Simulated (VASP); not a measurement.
**GW-BSE spectrum of MgO (Periclase)**

What does the electron-hole attraction do to the spectrum of MgO (Periclase)? The cell is of the rock-salt type, one of the forms listed for this formula. The start is a cell from a database of measured crystal structures.

Main program and level: VASP 6.6.1; PBE; plane waves and PAW (Mg_GW, O_GW), in the first sound run; inputs show where later runs differ.

**Measured values to reproduce.**

“Electronic structure of alkaline earth and post-transition metal oxides” (2009, arxiv:0908.1581) quotes from earlier work for MgO, rocksalt (bulk crystal): band gap (literature experimental gap) 7.83 eV [Literature value based on experiment; other listed experimental values range from 7.7 to …].

The database entry behind the starting cell differs from later determinations by our own check (about 0.1 % long), so it need not match the best structure at ambient conditions.

### Step 1. Starting point

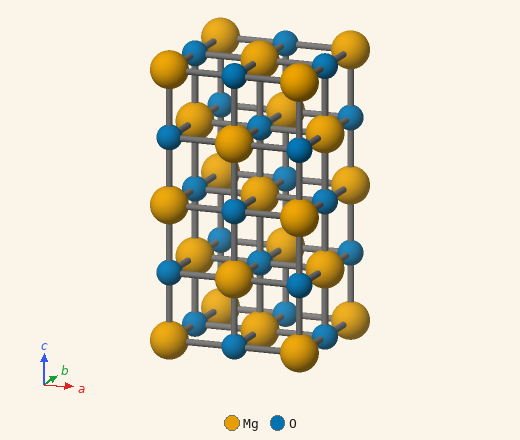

Start, viewed slightly off an axis; magnesium orange, oxygen blue. 1×1×2 cells are drawn. This picture shows the conventional cell, with its axes. Some periodic images of atoms are drawn too.

Structure file:

```xyz
2
Lattice="0.0000 2.1085 2.1085 2.1085 0.0000 2.1085 2.1085 2.1085 0.0000" Properties=species:S:1:pos:R:3 pbc="T T T"
Mg    0.0000    0.0000    0.0000
O     2.1085    2.1085    2.1085
```

### Step 2. Ground state

The orbitals come from a self-consistent PBE run with a tight EDIFF and a narrow smearing. KPOINTS_OPT adds the bands along a path, which shows whether the mesh holds the band edges.

Input file INCAR:

```
SYSTEM = MgO
PREC = Accurate
ENCUT = 440
EDIFF = 1E-08
NELM = 100
ISMEAR = 0
SIGMA = 0.01
LREAL = .FALSE.
ALGO = Normal
GGA = PE
NBANDS = 10
LORBIT = 11
LWAVE = .TRUE.
LCHARG = .FALSE.
KPAR = 8
```

Input file POSCAR:

```
MgO
1.0
    0.0000000000      2.1085000000      2.1085000000
    2.1085000000      0.0000000000      2.1085000000
    2.1085000000      2.1085000000      0.0000000000
Mg O
1 1
Direct
    0.0000000000      0.0000000000      0.0000000000
    0.5000000000      0.5000000000      0.5000000000
```

Input file KPOINTS:

```
Automatic mesh
0
Gamma
6 6 6
0 0 0
```

Input file KPOINTS_OPT:

```
Line mode
12
Line-mode
Reciprocal
  0.00000000   0.00000000   0.00000000 GAMMA
  0.50000000   0.00000000   0.50000000 X

  0.50000000   0.00000000   0.50000000 X
  0.50000000   0.25000000   0.75000000 W

  0.50000000   0.25000000   0.75000000 W
  0.37500000   0.37500000   0.75000000 K

  0.37500000   0.37500000   0.75000000 K
  0.00000000   0.00000000   0.00000000 GAMMA

  0.00000000   0.00000000   0.00000000 GAMMA
  0.50000000   0.50000000   0.50000000 L

  0.50000000   0.50000000   0.50000000 L
  0.62500000   0.25000000   0.62500000 U

  0.62500000   0.25000000   0.62500000 U
  0.50000000   0.25000000   0.75000000 W

  0.50000000   0.25000000   0.75000000 W
  0.50000000   0.50000000   0.50000000 L

  0.50000000   0.50000000   0.50000000 L
  0.37500000   0.37500000   0.75000000 K

  0.62500000   0.25000000   0.62500000 U
  0.50000000   0.00000000   0.50000000 X
```

The projector-augmented-wave data sets are Mg_GW and O_GW (PBE family, release 64).

Started as:

```bash
mpirun -np 8 vasp_std
```

Log:

```text
[banner, memory and clock lines left out]
running    8 mpi-ranks, on    1 nodes
 distrk:  each k-point on    1 cores,    8 groups
 distr:  one band on    1 cores,    1 groups

 POSCAR found type information on POSCAR MgO
 POSCAR found :  2 types and       2 ions
|                                                                             |
|           W    W    AA    RRRRR   N    N  II  N    N   GGGG   !!!           |
|           W    W   A  A   R    R  NN   N  II  NN   N  G    G  !!!           |
|           W    W  A    A  R    R  N N  N  II  N N  N  G       !!!           |
|           W WW W  AAAAAA  RRRRR   N  N N  II  N  N N  G  GGG   !            |
|           WW  WW  A    A  R   R   N   NN  II  N   NN  G    G                |
|           W    W  A    A  R    R  N    N  II  N    N   GGGG   !!!           |
|                                                                             |
|     For optimal performance we recommend to set                             |
|       NCORE = 2 up to number-of-cores-per-socket                            |
|     NCORE specifies how many cores store one orbital (NPAR=cpu/NCORE).      |
|     This setting can greatly improve the performance of VASP for DFT.       |
|     The default, NCORE=1 might be grossly inefficient on modern             |
|     multi-core architectures or massively parallel machines. Do your        |
|     Unfortunately you need to use the default for GW and RPA                |
|     calculations (for HF NCORE is supported but not extensively tested      |
|     yet).                                                                   |
|                                                                             |

 LDA part: xc-table for (Slater+PW92), standard interpolation
 POSCAR, INCAR and KPOINTS ok, starting setup
 FFT: planning ... GRIDC
 FFT: planning ... GRID_SOFT
 FFT: planning ... GRID
 WAVECAR not read
 entering main loop
       N       E                     dE             d eps       ncg     rms          rms(c)
DAV:   1     0.281779429434E+02    0.28178E+02   -0.50302E+03   360   0.699E+02
DAV:   2    -0.122855273432E+02   -0.40463E+02   -0.36880E+02   344   0.207E+02
DAV:   3    -0.134696794172E+02   -0.11842E+01   -0.11828E+01   422   0.319E+01
DAV:   4    -0.134751182651E+02   -0.54388E-02   -0.54383E-02   390   0.236E+00
DAV:   5    -0.134751725617E+02   -0.54297E-04   -0.54295E-04   394   0.190E-01    0.712E+00
DAV:   6    -0.119432344190E+02    0.15319E+01   -0.89718E+00   444   0.280E+01    0.233E+00
DAV:   7    -0.119257121794E+02    0.17522E-01   -0.52806E-02   372   0.332E+00    0.136E+00
DAV:   8    -0.119185488005E+02    0.71634E-02   -0.28915E-02   346   0.298E+00    0.178E-01
DAV:   9    -0.119184232053E+02    0.12560E-03   -0.21614E-03   454   0.570E-01    0.703E-02
DAV:  10    -0.119184853303E+02   -0.62125E-04   -0.37028E-04   348   0.218E-01    0.639E-03
DAV:  11    -0.119184855738E+02   -0.24353E-06   -0.40846E-06   376   0.220E-02    0.357E-03
DAV:  12    -0.119184854927E+02    0.81102E-07   -0.29836E-07   362   0.548E-03    0.160E-03
DAV:  13    -0.119184854377E+02    0.54973E-07   -0.19791E-07   440   0.495E-03    0.676E-05
DAV:  14    -0.119184854236E+02    0.14098E-07   -0.72325E-10   222   0.315E-04    0.385E-05
DAV:  15    -0.119184854202E+02    0.34008E-08   -0.28961E-10   204   0.242E-04
   1 F= -.11918485E+02 E0= -.11918485E+02  d E =-.999322E-27
 Start KPOINTS_OPT (optional k-point list driver)
k-point batch [1-16\120]
       N       E                     dE             ncg
DAV:   1     0.498268089397E+03   -0.31694E+04      336
DAV:   2    -0.234480189503E+03   -0.73275E+03      372
DAV:   3    -0.260709736998E+03   -0.26230E+02      416
DAV:   4    -0.260860527500E+03   -0.15079E+00      396
DAV:   5    -0.260862027590E+03   -0.15001E-02      402
DAV:   6    -0.260862051401E+03   -0.23811E-04      402
DAV:   7    -0.260862051555E+03   -0.15403E-06      442
DAV:   8    -0.260862051556E+03   -0.68076E-09      372
[...]
k-point batch [113-120\120]
       N       E                     dE             ncg
DAV:   1     0.281981634412E+04   -0.27194E+04      168
DAV:   2     0.250523705445E+04   -0.31458E+03      192
DAV:   3     0.249695769903E+04   -0.82794E+01      182
DAV:   4     0.249691141646E+04   -0.46283E-01      214
DAV:   5     0.249691108852E+04   -0.32793E-03      212
DAV:   6     0.249691108616E+04   -0.23592E-05      216
DAV:   7     0.249691108614E+04   -0.24871E-07      216
DAV:   8     0.249691108614E+04   -0.45020E-10      190
 writing wavefunctions
```

The job ended after 4 s (8 MPI ranks of Intel Xeon Platinum 8488C (Sapphire Rapids), shared host; peak memory 0.96 GiB).

The logs omit lines about the potential files and the build; timing stands in the text.

From OUTCAR (step 2):

```text
ion  position               nearest neighbor table
   1  0.000  0.000  0.000-   2 2.11   2 2.11   2 2.11   2 2.11   2 2.11   2 2.11
   2  0.500  0.500  0.500-   1 2.11   1 2.11   1 2.11   1 2.11   1 2.11   1 2.11

  LATTYP: Found a face centered cubic cell.
 ALAT       =     4.2170000000

 Subroutine GETGRP returns: Found 48 space group operations
 (whereof 48 operations were pure point group operations)

The static configuration has the point symmetry O_h .

 Found     16 irreducible k-points:

   k-points           NKPTS =     16   k-points in BZ     NKDIM =     16   number of bands    NBANDS=     10

   dimension x,y,z NGX =    20 NGY =   20 NGZ =   20
   dimension x,y,z NGXF=    40 NGYF=   40 NGZF=   40

   ENCUT  =  440.0 eV  32.34 Ry    5.69 a.u.   5.10  5.10  5.10*2*pi/ulx,y,z

   NELECT =       8.0000    total number of electrons

 k-points in reciprocal lattice and weights: Automatic mesh
   0.00000000  0.00000000  0.00000000       0.005
   0.16666667  0.00000000  0.00000000       0.037
   0.33333333  0.00000000  0.00000000       0.037
   0.50000000  0.00000000  0.00000000       0.019
   0.16666667  0.16666667  0.00000000       0.028
   0.33333333  0.16666667  0.00000000       0.111
   0.50000000  0.16666667  0.00000000       0.111
  -0.33333333  0.16666667  0.00000000       0.111
  -0.16666667  0.16666667  0.00000000       0.056
[...]
-0.33333333  0.33333333  0.16666667       0.111
  -0.33333333  0.50000000  0.16666667       0.056

 average (electrostatic) potential at core
       1 -35.0748       2 -69.6280

 E-fermi :   3.2311

 k-point     1 :       0.0000    0.0000    0.0000
  band No.  band energies     occupation
      1     -14.0907      2.00000
      2       3.1585      2.00000
      3       3.1585      2.00000
      4       3.1585      2.00000
      5       7.8495      0.00000
      6      18.9459      0.00000
      7      18.9459      0.00000
      8      18.9459      0.00000
      9      22.8515      0.00000
    ...

 k-point     2 :       0.1667    0.0000    0.0000
  band No.  band energies     occupation
      1     -13.8081      2.00000
      2       1.6570      2.00000
      3       2.9887      2.00000
      4       2.9887      2.00000
      5       9.2745      0.00000
      6      16.6124      0.00000
      7      19.5076      0.00000
      8      19.5076      0.00000
      9      23.2799      0.00000
    ...

 k-point     3 :       0.3333    0.0000    0.0000
  band No.  band energies     occupation
      1     -13.1787      2.00000
      2      -0.5009      2.00000
      3       2.6635      2.00000
      4       2.6635      2.00000
      5      10.7979      0.00000
      6      15.4495      0.00000
      7      19.6677      0.00000
      8      19.6677      0.00000
      9      24.0066      0.00000
    ...

  Total       -0.0320581     -0.0320581     -0.0320581      0.0000000      0.0000000     -0.0000000
  in kB       -2.7396637     -2.7396637     -2.7396637      0.0000000      0.0000000     -0.0000000
  external PRESSURE =      -2.7396637 kB  Pullay stress =       0.0000000 kB

  energy-cutoff  :      440.00
  volume of cell :       18.75
      direct lattice vectors                 reciprocal lattice vectors
     0.000000000  2.108500000  2.108500000    -0.237135404  0.237135404  0.237135404
     2.108500000  0.000000000  2.108500000     0.237135404 -0.237135404  0.237135404
     2.108500000  2.108500000  0.000000000     0.237135404  0.237135404 -0.237135404

 POSITION                                       TOTAL-FORCE (eV/Angst)
 -----------------------------------------------------------------------------------
      0.00000      0.00000      0.00000        -0.000000      0.000000     -0.000000
      2.10850      2.10850      2.10850         0.000000     -0.000000      0.000000
 -----------------------------------------------------------------------------------
    total drift:                                0.000000      0.000000      0.000000

  FREE ENERGIE OF THE ION-ELECTRON SYSTEM (eV)
  ---------------------------------------------------
  free  energy   TOTEN  =       -11.9184854202 eV

  energy  without entropy=      -11.9184854202  energy(sigma->0) =      -11.91848542

 total charge
# of ion       s       p       d       tot
------------------------------------------
    1        0.145   0.178   0.079   0.402
    2        1.521   3.517   0.000   5.038
--------------------------------------------------
tot          1.667   3.695   0.079   5.440

[... 3 further parts left out ...]
```

Numbers from this step:

```yaml
free_energy_toten: -11.92 eV
fermi_energy: 3.231 eV
pressure: -0.2740 GPa
least_gap_on_mesh_and_path: 4.691 eV
least_direct_gap_on_mesh_and_path: 4.691 eV
```

The highest empty bands on the path are converged less tightly, to about 0.1 eV. Electronic bands along the path, in eV, zero at the valence-band top; v1 is the highest filled band, c1 the lowest empty one:

```
    point     v3     v2     v1     c1     c2
        Γ   0.00   0.00   0.00   4.69  15.79
        X  -4.07  -1.34  -1.34   9.12   9.93
        W  -2.94  -2.94  -1.76  11.63  11.63
        K  -3.48  -2.70  -1.14  10.08  11.73
        Γ   0.00   0.00   0.00   4.69  15.79
        L  -4.60  -0.65  -0.65   7.88  12.56
        U  -3.48  -2.70  -1.14  10.08  11.73
        W  -2.94  -2.94  -1.76  11.63  11.63
        L  -4.60  -0.65  -0.65   7.88  12.56
        K  -3.48  -2.70  -1.14  10.08  11.73
jump to U  -3.48  -2.70  -1.14  10.08  11.73
        X  -4.07  -1.34  -1.34   9.12   9.93
```

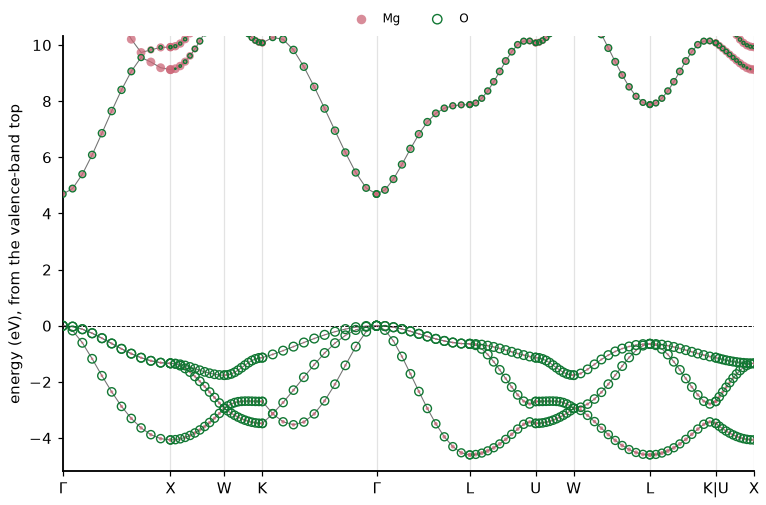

Electronic bands along the path; dots are coloured as in the legend, and their area grows with the weight.

The cell has a gap of 4.69 eV on mesh and path.

### Step 3. Empty bands

The next step needs empty bands that the ground-state run didn't converge, so the Hamiltonian is diagonalised exactly for NBANDS bands, in a single step. LOPTICS writes the k-derivatives of the orbitals (WAVEDER), which give the long-wavelength limit of the screening.

Input file INCAR:

```
SYSTEM = MgO
PREC = Accurate
ENCUT = 440
ISMEAR = 0
SIGMA = 0.01
LREAL = .FALSE.
GGA = PE
NBANDS = 48
ALGO = Exact
NELM = 1
LWAVE = .TRUE.
LCHARG = .FALSE.
LOPTICS = .TRUE.
NEDOS = 1000
CSHIFT = 0.1
```

POSCAR is that of step 2.

KPOINTS is that of step 2.

Started as:

```bash
mpirun -np 8 vasp_std
```

Log:

```text
[banner, memory and clock lines left out]
running    8 mpi-ranks, on    1 nodes
 distrk:  each k-point on    8 cores,    1 groups
 distr:  one band on    1 cores,    8 groups

 POSCAR found type information on POSCAR MgO
 POSCAR found :  2 types and       2 ions
 [... a notice as in an earlier step ...]

 LDA part: xc-table for (Slater+PW92), standard interpolation
 found WAVECAR, reading the header
  number of bands has changed, file:    10 present:    48
  trying to continue reading WAVECAR, but it might fail
 POSCAR, INCAR and KPOINTS ok, starting setup
 FFT: planning ... GRIDC
 FFT: planning ... GRID_SOFT
 FFT: planning ... GRID
 reading WAVECAR
 random initialization beyond band           10
 the WAVECAR file was read successfully
 initial charge from wavefunction
 entering main loop
       N       E                     dE             d eps       ncg     rms          rms(c)
DIA:   1    -0.119184854191E+02   -0.11918E+02    0.00000E+00     0   0.000E+00
   1 F= -.11918485E+02 E0= -.11918485E+02  d E =-.233633E-96
 writing wavefunctions
 optical routines
 imaginary and real dielectric function
 recalculating local potential from charge density
 direction            1
 direction            2
 direction            3
```

Run time: 2.8 s. Hardware: 8 MPI ranks; peak memory 0.88 GiB; 15 s of CPU time.

Parts of OUTCAR (step 3):

```text
The static configuration has the point symmetry O_h .

 Found     16 irreducible k-points:

   k-points           NKPTS =     16   k-points in BZ     NKDIM =     16   number of bands    NBANDS=     48

   NELECT =       8.0000    total number of electrons

 E-fermi :   3.3045

 k-point     4 :       0.5000    0.0000    0.0000
  band No.  band energies     occupation
      1     -12.8158      2.00000
      2      -1.4424      2.00000
      3       2.5126      2.00000
      4       2.5126      2.00000
      5      11.0349      0.00000
      6      15.7225      0.00000
      7      19.3891      0.00000
      8      19.3891      0.00000
      9      23.9687      0.00000
    ...

 k-point     6 :       0.3333    0.1667    0.0000
  band No.  band energies     occupation
      1     -13.2208      2.00000
      2       0.0832      2.00000
      3       2.3014      2.00000
      4       2.4498      2.00000
      5      11.4218      0.00000
      6      14.6834      0.00000
      7      18.3901      0.00000
      8      20.2839      0.00000
      9      21.4458      0.00000
    ...

  Total       -0.0321206     -0.0321206     -0.0321206      0.0000000     -0.0000000     -0.0000000
  in kB       -2.7450061     -2.7450061     -2.7450061      0.0000000     -0.0000000     -0.0000000
  external PRESSURE =      -2.7450061 kB  Pullay stress =       0.0000000 kB

 POSITION                                       TOTAL-FORCE (eV/Angst)
 -----------------------------------------------------------------------------------
      0.00000      0.00000      0.00000         0.000000     -0.000000      0.000000
      2.10850      2.10850      2.10850        -0.000000      0.000000     -0.000000
 -----------------------------------------------------------------------------------
    total drift:                                0.000000      0.000000      0.000000

  FREE ENERGIE OF THE ION-ELECTRON SYSTEM (eV)
  ---------------------------------------------------
  free  energy   TOTEN  =       -11.9184854191 eV

  energy  without entropy=      -11.9184854191  energy(sigma->0) =      -11.91848542

 plasma frequency squared (from intraband transitions) (eV^2)
  --------------------------------------------------------------------------------------
       0.000       0.000       0.000
       0.000       0.000       0.000
       0.000       0.000       0.000

[... 12 parts as in an earlier step ...]
```

WAVECAR now holds 48 bands for 8 electrons. Its independent-particle dielectric tensor has xx, yy, zz = 3.2, 3.2, 3.2 on this mesh, which isn't tested for convergence in mesh or bands and lacks local fields.

[end of part 1 of 3]

[Lines on the potential files, build, host, timing and source positions are cut from VASP's logs without a mark.]

[Logs are printed without paths, hosts, clocks, repeated set-up lines and the standing remarks that a program may print on its own settings, such as how far it seeks lower states.]

[Hosts, paths, dates, database ids (printed as entryN), source tags and the programs' standing remarks are cut or masked in the printed files.]

[Pressures printed for these runs are not shown converged in the cutoff: they can be off by several GPa and have the wrong sign.]

[In band tables of VASP the shares of atoms and orbitals are scaled to a sum of 1 inside the atoms' spheres.]
